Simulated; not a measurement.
# BaLiF3 (Pm-3m): V_F, q = −1, part 2 of 2

One charge state (−1) of a vacancy in BaLiF3 (Pm-3m), run in a cell of 80 host atoms with 1 F taken out.

Plane-wave PAW DFT, PBEsol and r2SCAN; relaxation and single points of a defect supercell at fixed charge in a uniform background.

So far: Set-up; Relaxing the atoms, PBEsol.

## Step 3: Single point

Level of this step: plane-wave PAW DFT, PBEsol; single point of a charged defect supercell on the structure relaxed with PBEsol.

Defect states can disperse in a cell of this size, so the energy is taken again at a 2×2×2 shifted mesh, on the relaxed structure. This run also reports how far each state near the gap is spread.

The sampling is now a 2×2×2 shifted mesh.

The input, qm1.point/input.yaml:

```yaml
crystal:
  checkpoint: "../qm1.relax.run"
  host: checkpoint
total_charge: -1
basis:
  ecutwfc: 420
  xc_grid: 2
hamiltonian:
  xc: pbesol
kpoints:
  mp_grid: { grid: [2, 2, 2], shift: [0.5, 0.5, 0.5] }
scf:
  occupations: { method: fermi_dirac, width: 0.01 }
  max_iter: 80
output:
  forces: true
  eigenvalues: true
  charged_corrections:
    epsilon: 2.69
    static_epsilon: 15.66
    defect_position: [0.5, 0.25, 0.75]
  eigenstates: { localisation: true }
  populations: true
  band_densities: [{ bands: [v1, v1] }, { bands: [c1, c1] }]
  write_density: true
  write_potential: true
  volumetric_format: npy
checkpoint:
  read: "../qm1.relax.run"
  write: "../qm1.point.run"
  compress: false
  write_wavefunctions: false
  write_every: 100000
```

Run with:

```console
> dft run input.yaml --threads 4 --pin off --max-ram 7536MiB --backend cpu --events-out ev --progress --plain --runs-dir out
```

Numbers of over 12 decimals in the logs are rounded to 6 here.

Output:

```text
[...]
crystal.checkpoint: the structure is that of <dir>, a `relax` run, at its step 6: its result, under pbesol at a charge of -1 e; 79 atoms read, 0 with a starting moment; crystal.structure_sha256 for this input is
[...]
Crystal: 79 atoms, lattice volume = 992.541 Å³
Basis set: ecut = 420 eV, 19579 PW (Γ), exchange–correlation on 150×150×150 points (8 copies of the dense FFT grid, shifted against one another)
Bands: 348, of which v1, the nominal top of the filled ones, is band 269 counted from 1 (268 counted from 0)
Symmetry: 1 space group operations
[...]
k-points: 4 of 8 (time reversal used)
[...]
Stability of the state it starts from, as read at its close in the unpolarized treatment: not read negative (Ritz values of 1 − χ₀K, real part plus size of imaginary part, from 1.1 to 1.5, by its mixing steps under no symmetry)
[...]
iter 1 solved again at ethr=7.51e-6 eV; its pass at ethr=3.10e-3 eV (dr2=4.04e-2 eV) is discarded
[...]
SCF iter   7: F=-134803.049348 eV  HF=-134803.049348 eV  |F-HF|=3.19e-8  |Δ(HF+E_count)|=   4.34e-7  Δρ=2.28e-6  dr2=8.91e-8  ethr=1.86e-11  ⟨swp⟩=12.0  Hψ=12049  notcnv=0
SCF 1 converged in 7 iterations: F = -134803.049348 eV  dr2 = 8.91e-8
[...]
SCF converged after 7 iterations
Free energy (F): -134803.049348 eV
[...]
Internal energy: -134803.049348 eV  (E = F + TS)
E sigma→0 (E₀):  -134803.049348 eV
Fermi energy:    11.588501 eV
[...]
--- Forces (eV/Å), atoms counted from 1 ---
  atom   1  Ba     0.00060706    -0.01915309     0.01889611
  atom   2  Ba    -0.00342551    -0.00376966     0.01280542
  [... 5 atoms left out ...]
  atom   8  F      0.03879229     0.00783547    -0.03723153
  [... 3 atoms left out ...]
  atom  12  Ba    -0.00776175     0.06405224     0.06217747
  [... 1 atom left out ...]
  atom  14  Li    -0.08165313     0.00092118     0.00162544
  [... 25 atoms left out ...]
  atom  40  F      0.03913721    -0.03697204     0.00742554
  atom  41  Ba    -0.00139142    -0.08874085     0.08908511
  [... 10 atoms left out ...]
  atom  52  Ba     0.01135318    -0.06295118    -0.06404329
  atom  53  Li     0.08203560    -0.00171211    -0.00068924
  [... 2 atoms left out ...]
  atom  56  F     -0.03727524     0.01461955    -0.03526360
  [... 1 atom left out ...]
  atom  58  F     -0.03814326    -0.03716972     0.01321451
  [... 11 atoms left out ...]
  atom  70  Ba    -0.00178952     0.08867844    -0.08925654
  [... 9 atoms left out ...]
  max |Σ_I F_I| component: 6.53e-6 eV/Å
--- Charged-cell corrections in eV (Makov–Payne, q = -1.000 e, ε = 2.690 of the electrons, 15.660 with the ions) ---
[...]
E_corr1          = +0.774985  (monopole, q²α_M/2εL)
  F Makov-Payne    = n/a  (the rows are of the electrons' constant alone; dft place-levels tells what screens the charge)
[...]
--- Band table (eV) ---
[...]
[... further k-points left out ...]
--- Löwdin populations: 79 sites ---
  site symbol       q [e]
     0     Ba      8.1567
     1     Ba      8.1623
  [... 5 atoms left out ...]
     7      F      7.7509
  [... 3 atoms left out ...]
    11     Ba      8.2217
  [... 1 atom left out ...]
    13     Li      2.4494
  [... 25 atoms left out ...]
    39      F      7.7509
    40     Ba      8.2196
  [... 10 atoms left out ...]
    51     Ba      8.2217
    52     Li      2.4494
  [... 2 atoms left out ...]
    55      F      7.7509
  [... 1 atom left out ...]
    57      F      7.7509
  [... 11 atoms left out ...]
    69     Ba      8.2197
  [... 9 atoms left out ...]
  spilling = 0.010757 (of n_electrons = 538.000000)
--- Band densities, each state counted as filled ---
  window                                       electrons  max residual (eV)  cut levels
  bands: [v1, v1]                               2.000000             1.4e-9           0
  bands: [c1, c1]                               2.000000             7.0e-5           0
```

Run time: 82 s. Hardware: 4 threads of Intel Xeon Platinum 8124M at 3.00GHz (Skylake/Cascade Lake), shared host; peak memory 5.6 GiB; 5 min of CPU time.

Under PBEsol at a 2×2×2 shifted mesh the largest force component on this structure is 0.09 eV/Å.

States next to the filling edge at the first k-point, on the run's own zero (eigenstates.tsv). The participation number counts the atoms that a state is spread over, of 79; bands count from 0.

| spin | band | energy (eV) | occupation | participation | largest share on | share |
| --- | --- | --- | --- | --- | --- | --- |
| both | 263 | 4.801 | 2.00 | 39.0 | F5 | 0.04 |
| both | 264 | 4.819 | 2.00 | 41.9 | F64 | 0.05 |
| both | 265 | 4.830 | 2.00 | 31.8 | F15 | 0.08 |
| both | 266 | 4.901 | 2.00 | 47.4 | F15 | 0.04 |
| both | 267 | 4.903 | 2.00 | 46.0 | F15 | 0.04 |
| both | 268 | 11.227 | 2.00 | 12.6 | Li14 | 0.15 |
| both | 269 | 11.782 | 0.00 | 43.7 | Ba22 | 0.04 |
| both | 270 | 11.910 | 0.00 | 44.9 | Li14 | 0.04 |
| both | 271 | 12.923 | 0.00 | 28.4 | Ba12 | 0.10 |
| both | 272 | 12.937 | 0.00 | 31.8 | Ba12 | 0.07 |
| both | 273 | 12.990 | 0.00 | 35.0 | Ba61 | 0.08 |

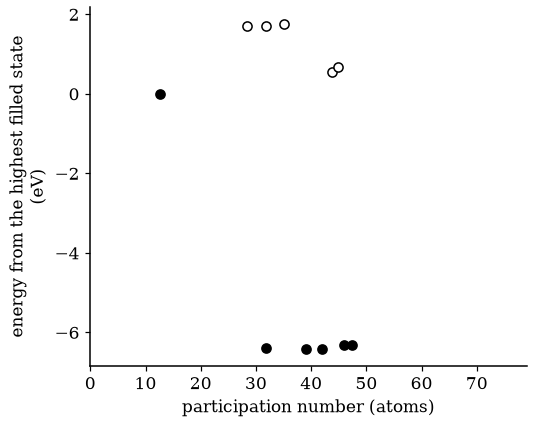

States next to the filling edge at the first k-point: energy against spread. Filled marks are occupied, open marks empty.

Under PBEsol at the first k-point of a 2×2×2 shifted mesh, the highest filled state is spread over 13 of 79 atoms, and the lowest empty one, 0.56 eV above it, is spread over 44 of 79 atoms.

Löwdin populations of the atoms near the centre, and their excess over far atoms of the same element, which can also hold differences between inequivalent host sites (the log counts sites from 0):

| atom | distance from the centre (Å) | electrons | excess |
| --- | --- | --- | --- |
| Li53 | 1.94 | 2.449 | 0.143 |
| Li14 | 1.95 | 2.449 | 0.143 |
| Ba12 | 2.74 | 8.222 | 0.065 |
| Ba41 | 2.75 | 8.220 | 0.063 |
| Ba70 | 2.75 | 8.220 | 0.063 |
| Ba52 | 2.75 | 8.222 | 0.065 |
| F56 | 2.84 | 7.751 | 0.003 |
| F58 | 2.84 | 7.751 | 0.003 |

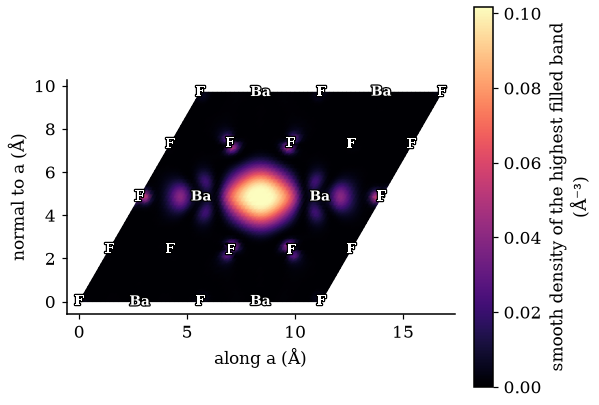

Smooth density of the highest filled band in the ac plane at fractional y = 0.250, through the centre, with atoms of Ba and F within 0.45 Å of it.

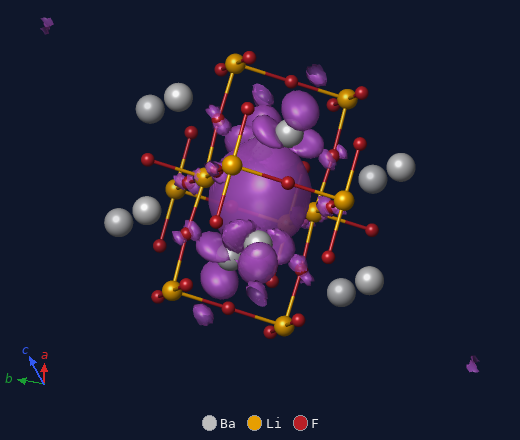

Surface of smooth density of the highest filled band = 0.013 Å⁻³, which holds about 70 % of the integral of its size. Atoms within 5.5 Å of the centre are drawn.

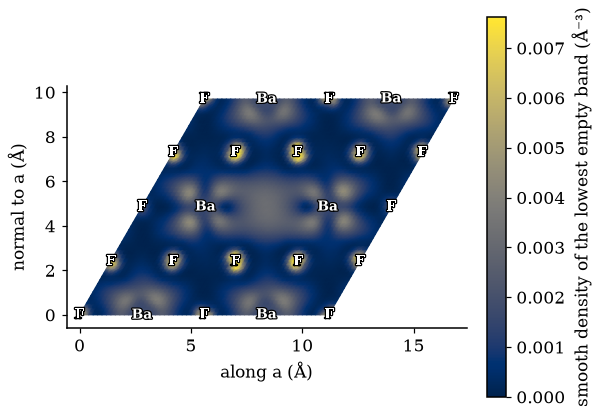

Smooth density of the lowest empty band in the ac plane at fractional y = 0.250, through the centre, with atoms of Ba and F within 0.45 Å of it.

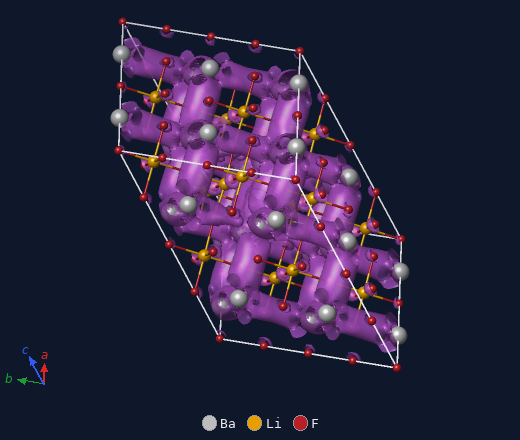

Surface of smooth density of the lowest empty band = 0.0028 Å⁻³, which holds about 70 % of the integral of its size.

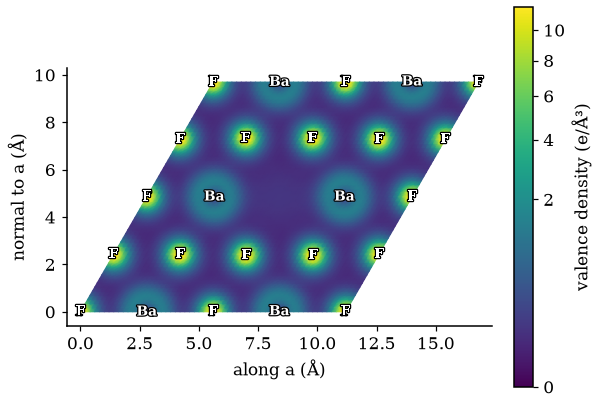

Valence density in the ac plane at fractional y = 0.250, through the centre, with atoms of Ba and F within 0.45 Å of it. It is the smooth field of the valence electrons, not physical close to the nuclei. The colour scale is stretched toward low values.

## Step 4: Levels and charges at this geometry, r2SCAN

r2SCAN on the same structure is run to see how far the result rests on the functional, though not on the errors that semilocal functionals share; the sampling changes too, to one point at (¼, ¼, ¼), so differences hold both changes. This run also reports how far each state near the gap is spread.

The sampling is now one point at (¼, ¼, ¼).

qm1.r2scan/input.yaml, as its differences from qm1.point/input.yaml of step 3:

```diff
@@ -5,8 +5,8 @@
 basis:
-  ecutwfc: 420
+  ecutwfc: 500
   xc_grid: 2
 hamiltonian:
-  xc: pbesol
+  xc: r2scan
 kpoints:
-  mp_grid: { grid: [2, 2, 2], shift: [0.5, 0.5, 0.5] }
+  mp_grid: { grid: [1, 1, 1], shift: [0.25, 0.25, 0.25] }
 scf:
@@ -28,4 +28,3 @@
 checkpoint:
-  read: "../qm1.relax.run"
-  write: "../qm1.point.run"
+  write: "../qm1.r2scan.run"
   compress: false
```

Output:

```text
[...]
Crystal: 79 atoms, lattice volume = 992.541 Å³
Basis set: ecut = 500 eV, 25125 PW (Γ), exchange–correlation on 180×180×180 points (8 copies of the dense FFT grid, shifted against one another)
Bands: 348, of which v1, the nominal top of the filled ones, is band 269 counted from 1 (268 counted from 0)
Symmetry: 1 space group operations
[...]
k-points: 1
[...]
SCF iter   1: F=—  HF=-136919.446828 eV  |F-HF|=—  |Δ(HF+E_count)|=         —  Δρ=9.27e-3  dr2=3.67e0  dr2_τ=1.38e0  ethr=1.77e-3  ⟨swp⟩=6.0  Hψ=1609  notcnv=0  defer=63
[...]
SCF iter   9: F=-136920.419961 eV  HF=-136920.419961 eV  |F-HF|=2.07e-8  |Δ(HF+E_count)|=   7.51e-7  Δρ=2.35e-6  dr2=7.49e-8  dr2_τ=3.65e-9  ethr=1.86e-11  ⟨swp⟩=23.0  Hψ=3626  notcnv=0
SCF 1 converged in 9 iterations: F = -136920.419961 eV  dr2 = 7.49e-8
[...]
SCF converged after 9 iterations
Free energy (F): -136920.419961 eV
[...]
max |Σ_I F_I| component: 2.51e-2 eV/Å
[...]
E_corr1          = +0.774985  (monopole, q²α_M/2εL)
[...]
--- Band table (eV) ---
[...]
--- Löwdin populations: 79 sites ---
  site symbol       q [e]
     0     Ba      8.1357
     1     Ba      8.1402
  [... 5 atoms left out ...]
     7      F      7.7782
  [... 3 atoms left out ...]
    11     Ba      8.1894
  [... 1 atom left out ...]
    13     Li      2.4340
  [... 25 atoms left out ...]
    39      F      7.7782
    40     Ba      8.1950
  [... 10 atoms left out ...]
    51     Ba      8.1894
    52     Li      2.4339
  [... 2 atoms left out ...]
    55      F      7.7777
  [... 1 atom left out ...]
    57      F      7.7777
  [... 11 atoms left out ...]
    69     Ba      8.1951
  [... 9 atoms left out ...]
  spilling = 0.009584 (of n_electrons = 538.000000)
--- Band densities, each state counted as filled ---
  window                                       electrons  max residual (eV)  cut levels
  bands: [v1, v1]                               2.000000             1.4e-9           0
  bands: [c1, c1]                               2.000000             9.1e-5           0
[key lines of the parts left out:]
Fermi energy:    11.770200 eV
```

Elapsed: 42 s, on 4 threads; peak memory 2.9 GiB; 2.6 min of CPU time.

Under r2SCAN at one point at (¼, ¼, ¼) the largest force component on this structure is 0.08 eV/Å.

Under r2SCAN at one point at (¼, ¼, ¼), the highest filled state is spread over 10 of 79 atoms, and the lowest empty one, 0.83 eV above it, is spread over 43 of 79 atoms.

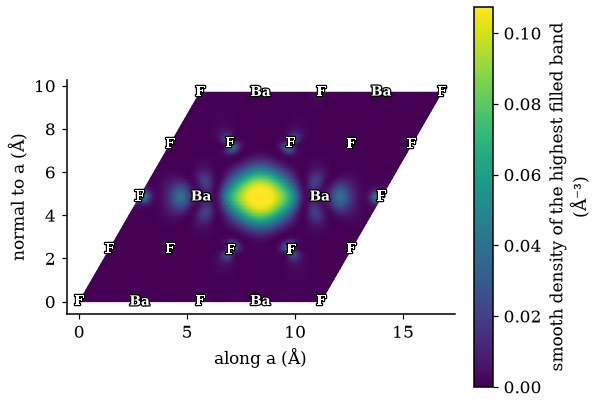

Smooth density of the highest filled band in the ac plane at fractional y = 0.250, through the centre, with atoms of Ba and F within 0.45 Å of it.

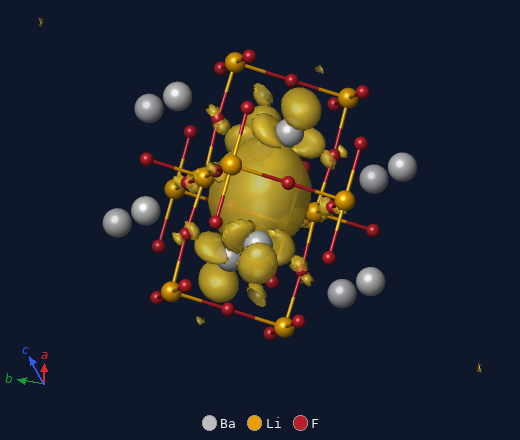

Surface of smooth density of the highest filled band = 0.013 Å⁻³, which holds about 70 % of the integral of its size. Atoms within 5.5 Å of the centre are drawn.

## Step 5: Results

- charge: −1
- total moment: none, the run has no spin polarisation
- energy gained in the first finished relaxation of this state as set up: 0.59 eV, from the randomly displaced start
- largest displacement from the ideal sites (PBEsol): 0.06 Å
- atoms nearest to the centre (PBEsol): Li 1.94, Li 1.95, Ba 2.74, Ba 2.75, Ba 2.75, Ba 2.75 Å
- highest filled state at the first k-point (PBEsol, 2×2×2 shifted mesh): spread over 13 of 79 atoms
- lowest empty state at the first k-point (PBEsol, 2×2×2 shifted mesh): 0.56 eV above it, spread over 44 of 79 atoms
- highest filled state at the first k-point (r2SCAN, one point at (¼, ¼, ¼)): spread over 10 of 79 atoms
- lowest empty state at the first k-point (r2SCAN, one point at (¼, ¼, ¼)): 0.83 eV above it, spread over 43 of 79 atoms

What this shows: At charge −1 the cell relaxes by 0.59 eV from its start (a figure that depends in part on that start) in its first finished relaxation; after the last one (PBEsol) atoms stand up to 0.06 Å from the ideal sites; at the first k-point (PBEsol, 2×2×2 shifted mesh) the highest filled state is spread over 13 of 79 atoms and the lowest empty one lies 0.56 eV above it. place-levels (PBEsol) holds charge −1 at 0 μB (lowest) and 2 μB (0.45 eV over the lowest), and puts (0/−1) at 6.64 eV above the valence top, with a gap of 6.62 eV. The energy fell by 0.593 eV from the randomly displaced start; against the sites as typed, F57 ends farthest off, by 0.06 Å, once the mean shift is taken out. Against a neutral run at the same places, place-levels reads the difference in charge as narrow (1.33 Å where it is widest against the cell, wide from 1.58 Å); the carrier so read can be that of either run. Limits (PBEsol results): PBEsol makes the gap too small and tends to spread out bound carriers; spin–orbit coupling, which can matter with heavy atoms, is left out.

[Logs are printed without paths, hosts, clocks, repeated set-up lines and the standing remarks that a program may print on its own settings, such as how far it seeks lower states.]

[Hosts, paths, dates, database ids (printed as entryN), source tags and the programs' standing remarks are cut or masked in the printed files.]

[A defect's name tells the site on which it was built; relaxed atoms can leave that site.]

[For some hosts the program warned that the k-mesh of the response run may be too coarse for force constants and the static dielectric constant; such warnings are not shown here.]
